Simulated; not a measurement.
**Starting-point dependence of the GW gap of Ta2O5 (Pmmm)**

One-shot GW is not self-consistent; how far does the start matter for Ta2O5 (Pmmm)?

Main program and level: unnamed code; G0W0 on several functionals, plane waves, PAW.

## Step 1: Starting point

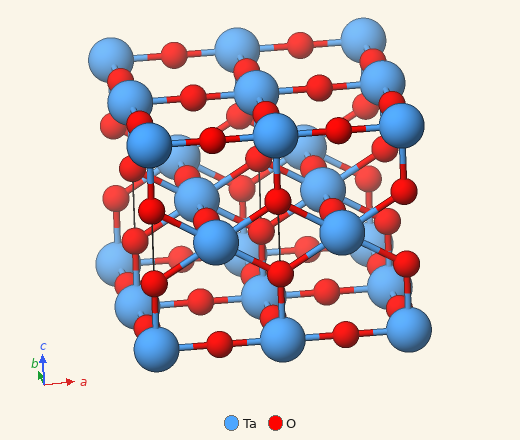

The starting structure, seen slightly off an axis (tantalum blue, oxygen red). 2×2×1 cells are drawn. Some periodic images of atoms are drawn too.

As a file:

```cif
data_structure
_symmetry_space_group_name_H-M 'P 1'
_symmetry_Int_Tables_number 1
_cell_length_a 3.6770
_cell_length_b 3.8970
_cell_length_c 6.2170
_cell_angle_alpha 90.000
_cell_angle_beta 90.000
_cell_angle_gamma 90.000
_cell_volume 89.09
loop_
_atom_site_label
_atom_site_type_symbol
_atom_site_fract_x
_atom_site_fract_y
_atom_site_fract_z
_atom_site_occupancy
Ta1 Ta 0.50000 0.00000 0.50000 1
Ta2 Ta 0.00000 0.00000 0.00000 1
O3 O 0.00000 0.00000 0.32200 1
O4 O 0.00000 0.00000 0.67800 1
O5 O 0.50000 0.50000 0.50000 1
O6 O 0.50000 0.00000 0.00000 1
O7 O 0.00000 0.50000 0.00000 1
```

Geometry: measured cell, ions relaxed with PBE. The runs that relaxed it are not among those shown. Spin-orbit coupling is left out unless a step names it.

## Step 2: G0W0 on PBE

G0W0 replaces the xc potential by the self-energy, built once from these orbitals. Only a window of levels is corrected, while the sums run over the empty bands that the input names. This step takes hard PAW files.

This step: G0W0 on PBE, plane waves, PAW.

input.yaml

```yaml
crystal:
  lattice:
    - [3.677, 0.0, 0.0]
    - [0.0, 3.897, 0.0]
    - [0.0, 0.0, 6.217]
  atoms:
    - { symbol: Ta, position: [0.5, 0.0, 0.5] }
    - { symbol: Ta, position: [0.0, 0.0, 0.0] }
    - { symbol: O, position: [0.0, 0.0, 0.3220028454] }
    - { symbol: O, position: [0.0, 0.0, 0.6779971546] }
    - { symbol: O, position: [0.5, 0.5, 0.5] }
    - { symbol: O, position: [0.5, 0.0, 0.0] }
    - { symbol: O, position: [0.0, 0.5, 0.0] }
kpoints:
  mp_grid: { grid: [6, 6, 4] }
hamiltonian:
  xc: pbe
  pseudopotentials: { kind: paw, source: dft }
scf:
  occupations: { method: fixed }
gw:
  n_empty_bands: 529
  ecut_chi: 190.0
  qp_bands: [v2, c2]
  qp_kpoints: band_edges
  screening: { model: contour_deformation }
```

Run with:

```sh
$ dft run input.yaml --threads 4 --pin off --max-ram 138240MiB --backend cuda --events-out ev --progress --plain --runs-dir out --devices 1 --max-vram 26GiB
```

Numbers of over 12 decimals in the logs are rounded to 6 here.

The program printed:

```text
GPUs: using 1 of 1 available (devices: 1).
Engine: dft, x86_64-unknown-linux-gnu
Pseudopotentials: kind: paw
Pseudopotential: Ta, paw, valence charge 27, recommended cutoff 520 eV (normal), Ta.paw
Pseudopotential: O, paw, valence charge 6, recommended cutoff 930 eV (normal), O.paw
Functional definition: PBE
  parameter kappa = 0.804
  parameter beta = 0.066725
  exchange = pbe_x(kappa = kappa, mu = beta*pi^2/3)
  correlation = pbe_c(beta = beta)
device memory: the entry about to start is reckoned to put 7.1 GiB on a device that reports 50.3 GiB free (of which the cap on the GPU budget leaves the run 26.0 GiB)
GPU FFT provider: cuFFT
GPU libraries: cuBLAS 13.8.2, cuFFT 12.4.0, cuSOLVER 12.3.4
Crystal: 7 atoms, lattice volume = 89.085 Å³
Basis set: ecut = 930 eV, 5767 PW (Γ)
Bands: 51, of which v1, the nominal top of the filled ones, is band 42 counted from 1 (41 counted from 0)
Symmetry: 8 space group operations
Space group: Pmmm (ITA 47), of the structure as read, at distance tolerance 4.5e-5 Å
k-points: 48 of 144
Non-local potential: Ta, projectors of the file, l = 0: 3, l = 1: 3, l = 2: 2, l = 3: 3
Non-local potential: O, projectors of the file, l = 0: 2, l = 1: 2, l = 2: 1
PAW form: soft (Blöchl's): semilocal exchange-correlation on the pseudo side does not see the compensation charge
PAW one-centre angular grid: Ta, 590 points (default); XC on 96 Gauss nodes
PAW one-centre angular grid: O, 110 points (default); XC on 64 Gauss nodes
Initial density: superposition of atomic densities (chi_scale 0.1, normalization cell, long waves kept (reshape's long-wave potential 0.02 eV rms))
Initial wavefunctions: pseudopotential atomic-orbital guess
GPU buffer pool allocated for 145800 grid points (all kernels)
GPU transforms: local potential and band sums: pruned to the plane-wave sphere, on 40×45×64
Functional: x = pbe(κ = 0.804, μ = 0.219515), c = pbe(β = 0.066725)
SCF iter   1: F=—  HF=-36407.288878 eV  |F-HF|=—  |Δ(HF+E_count)|=         —  Δρ=8.42e-2  dr2=5.34e0  ethr=3.10e-3  ⟨swp⟩=3.6  Hψ=8018  notcnv=0  defer=251
preconditioner: auto → Resta (q_TF=auto, 2.702 Å⁻¹)  ε∞=3.6  [insulator: Δε(μ)=1.609 eV  Ē_g=21.638 eV  n_scr=36 (ndim 8)  ℏωp=35.2 eV  f_vac=0.090  ε∞_Penn≈3.6]
SCF iter   2: F=—  HF=-36405.805724 eV  |F-HF|=—  |Δ(HF+E_count)|=    1.48e0  Δρ=4.09e-2  dr2=1.22e0  ethr=3.10e-3  ⟨swp⟩=2.4  Hψ=4865  notcnv=0  defer=293
SCF iter   3: F=—  HF=-36405.482216 eV  |F-HF|=—  |Δ(HF+E_count)|=   3.24e-1  Δρ=1.48e-2  dr2=1.56e-1  ethr=1.45e-3  ⟨swp⟩=2.0  Hψ=4237  notcnv=0  defer=325
SCF iter   4: F=—  HF=-36405.446701 eV  |F-HF|=—  |Δ(HF+E_count)|=   3.55e-2  Δρ=5.30e-3  dr2=2.91e-2  ethr=1.85e-4  ⟨swp⟩=2.9  Hψ=4535  notcnv=0  defer=334
SCF iter   5: F=—  HF=-36405.455500 eV  |F-HF|=—  |Δ(HF+E_count)|=   8.80e-3  Δρ=4.07e-3  dr2=1.03e-2  ethr=3.47e-5  ⟨swp⟩=2.2  Hψ=4570  notcnv=0  defer=336
SCF iter   6: F=—  HF=-36405.456550 eV  |F-HF|=—  |Δ(HF+E_count)|=   1.05e-3  Δρ=8.04e-4  dr2=5.78e-4  ethr=1.23e-5  ⟨swp⟩=2.0  Hψ=3396  notcnv=0  defer=336
SCF iter   7: F=—  HF=-36405.456983 eV  |F-HF|=—  |Δ(HF+E_count)|=   4.33e-4  Δρ=4.97e-4  dr2=2.08e-4  ethr=6.88e-7  ⟨swp⟩=3.2  Hψ=4255  notcnv=0  defer=320
SCF iter   8: F=—  HF=-36405.457092 eV  |F-HF|=—  |Δ(HF+E_count)|=   1.09e-4  Δρ=2.31e-4  dr2=4.08e-5  ethr=2.47e-7  ⟨swp⟩=2.0  Hψ=3561  notcnv=0  defer=82
SCF iter   9: F=—  HF=-36405.457124 eV  |F-HF|=—  |Δ(HF+E_count)|=   3.17e-5  Δρ=5.50e-5  dr2=2.06e-6  ethr=4.86e-8  ⟨swp⟩=2.0  Hψ=4392  notcnv=0  defer=68
SCF iter  10: F=—  HF=-36405.457127 eV  |F-HF|=—  |Δ(HF+E_count)|=   2.57e-6  Δρ=2.41e-5  dr2=3.99e-7  ethr=2.45e-9  ⟨swp⟩=2.0  Hψ=4416  notcnv=0  defer=71
SCF iter  11: F=—  HF=-36405.457127 eV  |F-HF|=—  |Δ(HF+E_count)|=   3.73e-7  Δρ=1.33e-5  dr2=1.62e-7  ethr=1.19e-10  ⟨swp⟩=10.5  Hψ=9274  notcnv=0
SCF iter  12: F=-36405.457127 eV  HF=-36405.457127 eV  |F-HF|=2.79e-9  |Δ(HF+E_count)|=   2.41e-7  Δρ=6.45e-6  dr2=3.53e-8  ethr=1.19e-10  ⟨swp⟩=3.9  Hψ=6201  notcnv=0
SCF 1 converged in 12 iterations: F = -36405.457127 eV  dr2 = 3.53e-8
  greatest PAW one-centre occupation: 0.998 electrons in one spin orbital (limit 2), on the Ta atom at site 0 (counted from 0), in its partial waves of l = 3
device memory: the entry about to start is reckoned to put 7.0 GiB (of the 7.9 GiB reckoned in all, the device holds 0.9 GiB already) on a device that reports 47.6 GiB free (of which the cap on the GPU budget leaves the run 25.2 GiB)
NSCF: frozen V_eff on 48 k-points, pencils in batches of 32, up to order 204
the band table was solved once the SCF had ended and its energy, with any forces and stress, was formed, with the checks that follow a solve (9853 applications of the Hamiltonian). They found nothing against the state; the energy, forces and stress were not computed again (output.eigenvalues in the input reference)
device memory: the entry about to start is reckoned to put 9.8 GiB on a device that reports 48.4 GiB free (of which the cap on the GPU budget leaves the run 26.0 GiB)
NSCF: frozen V_eff on 48 k-points
G₀W₀ screening: q 1/48
[... further progress lines ...]
SCF converged after 12 iterations
Free energy (F): -36405.457127 eV
Harris-Foulkes:  -36405.457127 eV  (|F-HF|=2.79e-9)
Internal energy: -36405.457127 eV  (E = F + TS)
E sigma→0 (E₀):  -36405.457127 eV
Fermi energy:    10.853563 eV
--- Per-component energies (eV) ---
  E_band       = -650.469800
  E_kinetic    = 2208.922653
  E_local      = -24669.059640  (includes V_loc(G=0)·N_el)
  E_nonlocal   = 5384.614644
  E_hartree    = 8478.342900
  E_xc         = -1648.278750
  E_vxc        = -1162.030771  (∫ρ·V_xc dr)
  E_paw        = -15440.375501  (= ΣΔE_a)
  E_vpaw       = 630.397190  (= ΣTr[D̂ρ^β])
  E_aug_tail   = -0.000011  (compensation charges beyond the density's cutoff)
  E_ewald      = -10719.623423
  E_smearing   = -0.000000  (= −TS)
  E_closure    = -0.000000  (closes the sum)
  Σ components = -36405.457127   (vs F -36405.457127, Δ=0.00e0)
--- Band table (eV; the first three rows and the last of 48) ---
  k-point 0: bands = [... 38 lower, 9.3525, 10.0247, 10.0363, 10.2270, 11.3438, 11.7472, 12.1263, 13.1027, ... 5 higher]
  k-point 1: bands = [... 38 lower, 8.8810, 9.7049, 10.0237, 10.2250, 11.7560, 11.7811, 12.2601, 13.2606, ... 5 higher]
  k-point 2: bands = [... 38 lower, 8.8320, 9.5998, 10.0122, 10.2231, 11.7649, 12.2208, 12.4156, 13.2461, ... 5 higher]
  k-point 47: bands = [... 38 lower, 7.7216, 8.3958, 9.9533, 10.8536, 11.8645, 14.1464, 14.3069, 15.1535, ... 5 higher]
--- G₀W₀: contour deformation, 8 samples at zero and on the imaginary axis and 2 off it, 144 q-points, 529 empty bands' worth ---
  eigenvalues of the whole cell's RPA ε∞ on this k-mesh (on a slab, of 1 + 4πα/V) = 5.4773, 6.5790, 8.0743; static W/v taken at q = 0 is 0.148497
  gw.qp_kpoints: band_edges: 27 of 48 stored k-points solved, in 1 pass; an edge of the gap read off the rows below is read off those points alone
    valence top: of the k-points left out ik 1 came nearest to being solved in a further pass, in band 42 (counted from 1, as in the quasiparticle table): it holds the edge there only if its correction is more favourable than any solved in that band by at least 0.590 eV; those differ by 0.203 eV
    conduction bottom: of the k-points left out ik 1 came nearest to being solved in a further pass, in band 44 (counted from 1, as in the quasiparticle table): it holds the edge there only if its correction is more favourable than any solved in that band by at least 0.648 eV; those differ by 0.232 eV
  `?` marks the rows in doubt; gw_qp.tsv's column doubts and the gw_qp event give each row's grounds
    ik  band        ε_KS         Σx   Σc(E_QP)       V_xc       Z   E_QP_lin       E_QP  E_QP is
     0    41     10.0363   -28.1135     4.4888   -22.9183  0.7321     9.3167     9.3300  root
     0    42     10.2270   -26.5523     4.6841   -21.2452  0.7026     9.5877     9.6039  root
     0    43     11.3438   -11.2564    -5.2968   -16.9190  0.7566    11.7145    11.7096  root
     0    44     11.7472   -13.4777    -4.8854   -18.8017  0.7691    12.1956    12.1858  root
     3    41      9.7136   -26.4385     4.4355   -21.3778  0.7033     9.0744     9.0884  root
     3    42      9.8891   -26.0116     4.2134   -21.2343  0.7153     9.3179     9.3252  root
     3    43     11.4289   -11.2726    -5.3321   -16.9703  0.7537    11.7996    11.7945  root
     3    44     12.5867   -14.5151    -4.7635   -19.7698  0.7503    13.0814    13.0779  root
     6    41      9.6181   -27.3429     4.3576   -22.4229  0.7273     9.0507     9.0557  root
     6    42      9.9852   -25.7864     4.4911   -20.7442  0.7051     9.4263     9.4341  root
     6    43     11.5402   -11.2621    -5.4613   -17.1000  0.7496    11.9230    11.9169  root
     6    44     13.1451   -13.3974    -5.1597   -19.1341  0.7798    13.7262    13.7222  root
     9    41      9.6351   -27.4915     4.3410   -22.5878  0.7295     9.0676     9.0724  root
     9    42     10.0737   -25.9582     4.5654   -20.8547  0.7047     9.5283     9.5356  root
     9    43     11.5873   -11.2749    -5.5195   -17.1767  0.7475    11.9758    11.9696  root
     9    44     13.1595   -13.4137    -5.1705   -19.1637  0.7796    13.7430    13.7389  root
    12    41      9.8805   -25.2593     4.7732   -19.8459  0.6790     9.2360     9.2403  root
    12    42      9.9839   -25.8356     4.3009   -20.9605  0.7111     9.4006     9.4096  root
    12    43     11.6230   -12.3323    -5.2700   -17.9937  0.7432    12.0213    12.0144  root
    12    44     11.9174   -13.9668    -4.7965   -19.1924  0.7489    12.3552    12.3464  root
    15    41      9.8739   -25.5131     4.2272   -20.7145  0.7093     9.2940     9.3026  root
    15    42      9.9180   -25.6912     4.7394   -20.3197  0.6857     9.2830     9.2859  root
    15    43     11.6582   -12.1575    -5.3491   -17.8979  0.7425    12.0564    12.0494  root
    15    44     12.6348   -14.6208    -4.8137   -19.8968  0.7290    13.1031    13.0972  root ?
    24    41      9.6930   -27.9824     4.5013   -22.7298  0.7303     8.9240     8.9417  root
[...]
44    43     11.8443   -12.7619    -5.8267   -19.0393  0.7283    12.3111    12.2949  root ?
[...]
45    44     14.2684   -15.2395    -5.5788   -21.3739  0.6895    14.8339    14.8239  root
    46    41      9.9796   -25.9284     4.5756   -20.8123  0.7030     9.4309     9.4391  root
    46    42     10.8532   -26.5109     4.6803   -21.2542  0.7089    10.2640    10.2769  root
    46    43     11.5963   -12.4949    -5.6993   -18.6384  0.7387    12.0536    12.0405  root
    46    44     14.2245   -16.0059    -5.1343   -21.7898  0.7461    14.8822    14.8741  root
    47    41      9.9533   -26.0527     4.5915   -20.9340  0.7034     9.4182     9.4261  root
    47    42     10.8536   -26.5140     4.6829   -21.2548  0.7088    10.2642    10.2772  root
    47    43     11.8645   -12.7723    -5.8534   -19.0780  0.7276    12.3336    12.3166  root ?
    47    44     14.1464   -15.9265    -5.2151   -21.7964  0.7480    14.8098    14.8012  root
```

The job ended after 4.6 min (1 × NVIDIA H100 80GB HBM3 (shared by 3 runs) with 4 threads of AMD EPYC 7R13 (Zen 3), shared host; peak memory 6.5 GiB).

The column dr2 measures how far the density is from self-consistency, as an energy; F and HF (Harris–Foulkes) agree once it is small.

This step gave:

* bands summed: 571
* RPA ε∞ on this mesh (eigenvalues): 5.477, 6.579, 8.074
* plane waves in the screening matrix: 513
* q-points in the mesh: 144
* G0W0 gap on the mesh: 1.279 eV
* k of the valence top: -0.5, -0.5, -0.5
* k of the conduction bottom: -0.5, 0, 0
* starting gap on the mesh: 0.3279 eV
* Z at the valence top: 0.7088
* Z at the conduction bottom: 0.7647
* least direct G0W0 gap on the computed points: 1.471 eV

The gap on the mesh goes from 0.33 eV to 1.28 eV, a correction of +0.95 eV. Between the two edge states, bare exchange in place of the xc potential would open the gap by 10.37 eV, and correlation takes back 9.42 eV.

(Part 1 of 2 ends here.)

[Paths, hosts, dates, memory and timing lines, banners, echoed tables and standing remarks are left out of the program output.]

[Logs are printed without paths, hosts, clocks, repeated set-up lines and the standing remarks that a program may print on its own settings, such as how far it seeks lower states.]

[Runs of the session that timed out or met a known fault of the program may be left out.]

[Cells called generated may have been cut or substituted from an entry of the Crystallography Open Database or the Materials Project.]

[Hosts, paths, dates, database ids (printed as entryN), source tags and the programs' standing remarks are cut or masked in the printed files.]
